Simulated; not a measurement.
# Two runs on MoW₃

System: MoW₃ (Cmmm, 4 atoms in the cell).
Method of run A: DFT PBE, scalar-relativistic, plane waves, PAW, no spin polarisation.

The structure was made by a generator, so it may or may not be a known phase. Text and figures count atoms from 1; the logs count them from 0 in places.

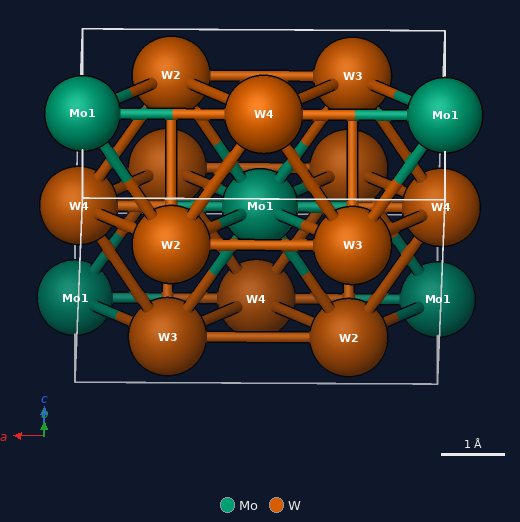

Figure 1. The input geometry (ball-and-stick view of the cell 2 times as large as that of the calculation, set on its symmetry axes, seen at an oblique angle; atoms are numbered from 1 in the order of the input). An atom can appear more than once, as a periodic image.

### Input file, run A
```yaml
crystal:
  lattice:
    - [2.91384239, -4.12079543, 0.0]
    - [2.91384239, 4.12079543, 0.0]
    - [0.0, 0.0, 2.91384239]
  atoms:
    - { symbol: Mo, position: [0.0, 0.0, 0.5] }
    - { symbol: W, position: [0.0, 0.5, 0.0] }
    - { symbol: W, position: [0.5, 0.0, 0.0] }
    - { symbol: W, position: [0.5, 0.5, 0.5] }
basis:
  ecutwfc: 420
kpoints:
  mp_grid: { grid: [4, 4, 6] }
hamiltonian:
  xc: pbe
scf:
  occupations: { method: gaussian, width: 0.1 }
  lower_state_search: "off"
output:
  forces: true
  stress: true
  eigenvalues: true
```

Command:
```bash
dft run input.yaml --threads 1 --pin off --max-ram 2560MiB --backend cpu --events-out ev --progress --plain --runs-dir out
```

Hardware: 1 thread of Intel Xeon @ 2.50GHz (Skylake/Cascade Lake), 189 GiB of memory available, shared host.

### Output, shortened to warnings, some set-up lines, iterations and results (run A)
```
Basis set: ecut = 420 eV, 1361 PW (Γ), exchange–correlation on 72×72×40 points (8 copies of the dense FFT grid, shifted against one another)
Symmetry: 8 space group operations
k-points: 28 of 96
Initial density: superposition of atomic densities (neutral atoms: chi_scale 0, normalization atom), corrected by the library's trained network
[...]
SCF iter   1: F=—  HF=-36108.355541 eV  |F-HF|=—  |Δ(HF+E_count)|=         —  Δρ=5.29e-3  dr2=4.62e-2  ethr=1.77e-3  ⟨swp⟩=4.6  Hψ=3671  notcnv=0
SCF iter   2: F=—  HF=-36108.350542 eV  |F-HF|=—  |Δ(HF+E_count)|=   5.00e-3  Δρ=2.67e-3  dr2=1.16e-2  ethr=8.26e-5  ⟨swp⟩=1.0  Hψ=1176  notcnv=0
SCF iter   3: F=—  HF=-36108.348922 eV  |F-HF|=—  |Δ(HF+E_count)|=   1.62e-3  Δρ=3.96e-4  dr2=1.17e-4  ethr=2.08e-5  ⟨swp⟩=2.0  Hψ=1038  notcnv=0
SCF iter   4: F=—  HF=-36108.348890 eV  |F-HF|=—  |Δ(HF+E_count)|=   3.15e-5  Δρ=7.72e-5  dr2=5.05e-6  ethr=2.09e-7  ⟨swp⟩=2.0  Hψ=1242  notcnv=0
SCF iter   5: F=—  HF=-36108.348860 eV  |F-HF|=—  |Δ(HF+E_count)|=   3.03e-5  Δρ=1.62e-5  dr2=1.99e-7  ethr=9.01e-9  ⟨swp⟩=2.4  Hψ=1260  notcnv=0
SCF iter   6: F=-36108.348860 eV  HF=-36108.348860 eV  |F-HF|=1.16e-9  |Δ(HF+E_count)|=   2.04e-8  Δρ=2.67e-6  dr2=4.42e-9  ethr=1.79e-10  ⟨swp⟩=6.8  Hψ=3508  notcnv=0
SCF 1 converged in 6 iterations: F = -36108.348860 eV  dr2 = 4.42e-9
SCF converged after 6 iterations
Free energy (F): -36108.348860 eV
Harris-Foulkes:  -36108.348860 eV  (|F-HF|=1.16e-9)
Internal energy: -36108.316401 eV  (E = F + TS)
E sigma→0 (E₀):  -36108.332631 eV
Entropy (-TS):   -0.032459 eV (-8.115 meV/atom)
Fermi energy:    19.319458 eV
--- Per-component energies (eV) ---
  E_band       = -428.353513
  E_kinetic    = 1775.333541
  E_local      = -2869.984840  (includes V_loc(G=0)·N_el)
  E_nonlocal   = 143.825430
  E_hartree    = 988.466566
  E_xc         = -978.199497
  E_vxc        = -937.278216  (∫ρ·V_xc dr)
  E_paw        = -28887.418481  (= ΣΔE_a)
  E_vpaw       = -517.183450  (= ΣTr[D̂ρ^β])
  E_aug_tail   = -0.000113  (compensation charges beyond the density's cutoff)
  E_ewald      = -6280.339007
  E_smearing   = -0.032459  (= −TS)
  E_closure    = 0.000000  (closes the sum)
  Σ components = -36108.348860   (vs F -36108.348860, Δ=0.00e0)
--- Forces (eV/Å), atoms counted from 1 ---
  atom   1  Mo     0.00000000     0.00000000     0.00000000
  atom   2  W     -0.00000000     0.00000000     0.00000000
  atom   3  W      0.00000000     0.00000000     0.00000000
  atom   4  W     -0.00000000     0.00000000     0.00000000
  max |Σ_I F_I| component: 1.89e-29 eV/Å
--- Stress (GPa, compression-positive) ---
      -16.498910       0.000000       0.000000
        0.000000     -14.276434       0.000000
        0.000000       0.000000     -16.115022
  P = ⅓ Tr σ = -15.6301 GPa (-156.301 kbar)
```

The input of run B differs as follows (lines with − go, lines with + come):
```diff
-    - [2.91384239, -4.12079543, 0.0]
-    - [2.91384239, 4.12079543, 0.0]
-    - [0.0, 0.0, 2.91384239]
+    - [2.7024407859, -4.5640204854, 0.0]
+    - [2.7024407859, 4.5640204854, 0.0]
+    - [0.0, 0.0, 2.6566354587]
-    - { symbol: Mo, position: [0.0, 0.0, 0.5] }
+    - { symbol: Mo, position: [0.0, 0.0, 0.5], spin: 1.0 }
+  populations: true
+magnetization:
+  spin_polarized: true
```

Predict how the results change.

With the same functional and potentials, run B lies 182.7 meV per atom lower. The pressure goes from −15.63 to 0.06 GPa. The volume per atom goes from 17.49 to 16.38 Å³. With spin allowed, the absolute moment of the cell comes to 0.00 μB. The SCF takes 15 iterations against 6. The plane waves at Γ go from 1361 to 1275. On the same kind of shared host run B took about 3.9 times as long. The two runs start from different initial densities, which also moves the count.

### Output, shortened to warnings, some set-up lines, iterations and results (run B)
```
WARN: the starting moments were not kept: the SCF closed with an absolute magnetisation of 2.8e-6 μB, where they sum to 1 μB in size (1 site). That is at most 0.1 of that sum. Measured as dr2_m measures the in/out step, that magnetisation stands 5.7e-13 eV from none, at or under the dr2_threshold of 1.0e-7 eV: it is no larger than a step whose dr2_m would equal this threshold. The system may hold …
Basis set: ecut = 420 eV, 1275 PW (Γ), exchange–correlation on 72×72×36 points (8 copies of the dense FFT grid, shifted against one another)
Symmetry: 8 space group operations
k-points: 28 of 96
Initial density: superposition of atomic densities (chi_scale 0.1, normalization cell)
[...]
SCF iter   1: F=—  HF=-36110.723930 eV  |F-HF|=—  |Δ(HF+E_count)|=         —  Δρ=6.37e-2 (↑6.37e-2 ↓3.32e-2)  dr2=9.09e0  dr2_m=3.04e-1  M=0.220 μB ∫|m|=0.320 μB  β_m=0.30  …
SCF iter   2: F=—  HF=-36109.610801 eV  |F-HF|=—  |Δ(HF+E_count)|=    1.11e0  Δρ=3.97e-2 (↑3.97e-2 ↓2.42e-2)  dr2=2.45e0  dr2_m=1.63e-1  M=0.168 μB ∫|m|=0.267 μB  β_m=0.30  …
SCF iter   3: F=—  HF=-36109.131775 eV  |F-HF|=—  |Δ(HF+E_count)|=   4.79e-1  Δρ=1.93e-2 (↑1.71e-2 ↓1.93e-2)  dr2=4.39e-1  dr2_m=8.83e-2  M=0.124 μB ∫|m|=0.233 μB  β_m=0.30  …
SCF iter   4: F=—  HF=-36109.065206 eV  |F-HF|=—  |Δ(HF+E_count)|=   6.66e-2  Δρ=1.29e-2 (↑1.29e-2 ↓6.92e-3)  dr2=1.12e-1  dr2_m=5.17e-2  M=0.090 μB ∫|m|=0.193 μB  β_m=0.30  …
SCF iter   5: F=—  HF=-36109.064015 eV  |F-HF|=—  |Δ(HF+E_count)|=   1.19e-3  Δρ=7.80e-3 (↑6.66e-3 ↓7.80e-3)  dr2=3.82e-3  dr2_m=2.99e-2  M=0.069 μB ∫|m|=0.160 μB  β_m=0.30  …
[... 6 lines ...]
SCF iter  12: F=—  HF=-36109.079856 eV  |F-HF|=—  |Δ(HF+E_count)|=   1.86e-6  Δρ=1.05e-5 (↑6.66e-6 ↓1.05e-5)  dr2=3.53e-7  dr2_m=1.66e-8  M=-0.000 μB ∫|m|=0.000 μB  β_m=0.79  …
SCF iter  13: F=-36109.079856 eV  HF=-36109.079856 eV  |F-HF|=5.40e-9  |Δ(HF+E_count)|=   2.40e-8  Δρ=3.08e-6 (↑3.08e-6 ↓2.75e-6)  dr2=4.56e-10  dr2_m=5.03e-9  M=-0.000 μB …
SCF iter  14: F=-36109.079856 eV  HF=-36109.079856 eV  |F-HF|=1.38e-10  |Δ(HF+E_count)|=   8.46e-9  Δρ=4.62e-7 (↑4.62e-7 ↓4.48e-7)  dr2=6.26e-12  dr2_m=1.23e-10  M=-0.000 μB …
SCF iter  15: F=-36109.079856 eV  HF=-36109.079856 eV  |F-HF|=7.28e-12  |Δ(HF+E_count)|=  2.11e-10  Δρ=5.51e-8 (↑5.47e-8 ↓5.51e-8)  dr2=1.30e-13  dr2_m=1.76e-12  M=0.000 μB …
SCF 1 converged in 15 iterations: F = -36109.079856 eV  dr2 = 1.30e-13
SCF converged after 15 iterations
Magnetization: 0.0000 μB (28.0000 up, 28.0000 down)
Absolute magnetization: 0.0000 μB (∫|ρ↑−ρ↓|, with the PAW one-centre terms)
Spin contamination: 0.0000 ħ² per cell (⟨S²⟩ above its minimum at these occupations)
Per-site moments (μB) at R_I (Å): [(-7.449135610035183e-9, 1.09586212671375), (5.553420160627466e-7, 1.09586212671375), (5.55342016064224e-7, 1.09586212671375), (-7.2153308529356e-7, 1.09586212671375)]
Free energy (F): -36109.079856 eV
Harris-Foulkes:  -36109.079856 eV  (|F-HF|=7.28e-12)
Internal energy: -36109.068009 eV  (E = F + TS)
E sigma→0 (E₀):  -36109.073932 eV
Entropy (-TS):   -0.011846 eV (-2.962 meV/atom)
Fermi energy:    21.275094 eV
--- Per-component energies (eV) ---
  E_band       = -345.475744
  E_kinetic    = 1787.377039
  E_local      = -2703.089723  (includes V_loc(G=0)·N_el)
  E_nonlocal   = 145.105725
  E_hartree    = 943.477828
  E_xc         = -982.752440
  E_vxc        = -943.359340  (∫ρ·V_xc dr)
  E_paw        = -28888.530905  (= ΣΔE_a)
  E_vpaw       = -518.464970  (= ΣTr[D̂ρ^β])
  E_aug_tail   = -0.000129  (compensation charges beyond the density's cutoff)
  E_ewald      = -6410.655405
  E_smearing   = -0.011846  (= −TS)
  E_closure    = 0.000000  (closes the sum)
  Σ components = -36109.079856   (vs F -36109.079856, Δ=0.00e0)
--- Forces (eV/Å), atoms counted from 1 ---
  atom   1  Mo     0.00000000     0.00000000     0.00000000
  atom   2  W     -0.00000000     0.00000000     0.00000000
  atom   3  W      0.00000000     0.00000000     0.00000000
  atom   4  W      0.00000000     0.00000000     0.00000000
  max |Σ_I F_I| component: 1.58e-29 eV/Å
--- Stress (GPa, compression-positive) ---
        0.121517       0.000000      -0.000000
        0.000000       0.135973       0.000000
       -0.000000       0.000000      -0.073389
  P = ⅓ Tr σ = 0.0614 GPa (0.614 kbar)
--- Löwdin populations: 4 sites ---
  site symbol       q [e]    m [muB]
     0     Mo     14.0555    -0.0000
     1      W     13.8211     0.0000
     2      W     13.8211     0.0000
     3      W     13.8217    -0.0000
  spilling = 0.008582 (of n_electrons = 56.000000)
```

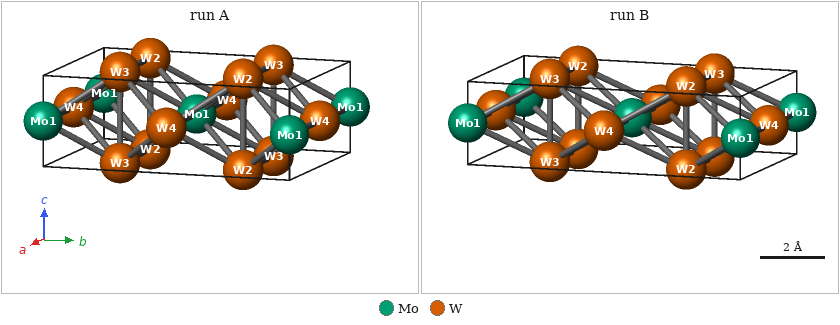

Figure 2. The two input geometries at one scale (ball-and-stick view of the cell 2 times as large as that of the calculation, set on its symmetry axes, seen slightly off an axis). No atom moves by more than 0.005 Å relative to the cell. The volume changes by −6.3 %, with a 5.828 → 5.405 Å (−7.3 %), b 8.242 → 9.128 Å (+10.8 %), c 2.914 → 2.657 Å (−8.8 %). Among the contacts that change: W2–W2 2.914 → 2.657 Å, Mo1–Mo1 2.914 → 2.657 Å, Mo1–W4 2.914 → 2.702 Å, W2–W3 2.914 → 2.702 Å.

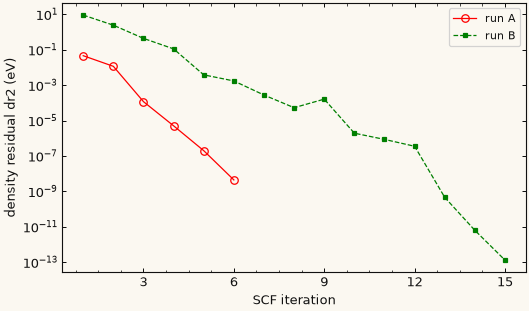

Figure 3. Convergence of the two runs: density residual dr2 against the SCF iteration. Run A takes 6 iterations in all, and run B takes 15.

### The two runs side by side

| quantity | run A | run B |
| --- | --- | --- |
| outcome | converged | converged |
| free energy per atom (eV) | −9027.0872 | −9027.2700 |
| energy per atom, smearing taken to zero (eV) | −9027.0832 | −9027.2685 |
| gap on the mesh (eV) | 0.00 | 0.00 |
| pressure (GPa) | −15.63 | 0.06 |
| volume per atom (Å³) | 17.49 | 16.38 |
| largest force (eV/Å) | 0.000 | 0.000 |
| SCF iterations | 6 | 15 |
| irreducible k-points | 28 | 28 |
| plane waves at Γ | 1361 | 1275 |
| net moment of the cell (μB) | – | 0.00 |
| absolute moment of the cell (μB) | – | 0.00 |
| wall time (shared host) | 7.4 s | 29 s |

For both runs: Spin–orbit coupling is left out, which matters for W. For run A: The cell is under a tension of 15.6 GPa at this level, so it is not at its equilibrium volume. For run B: Warnings: some starting moments were not kept.
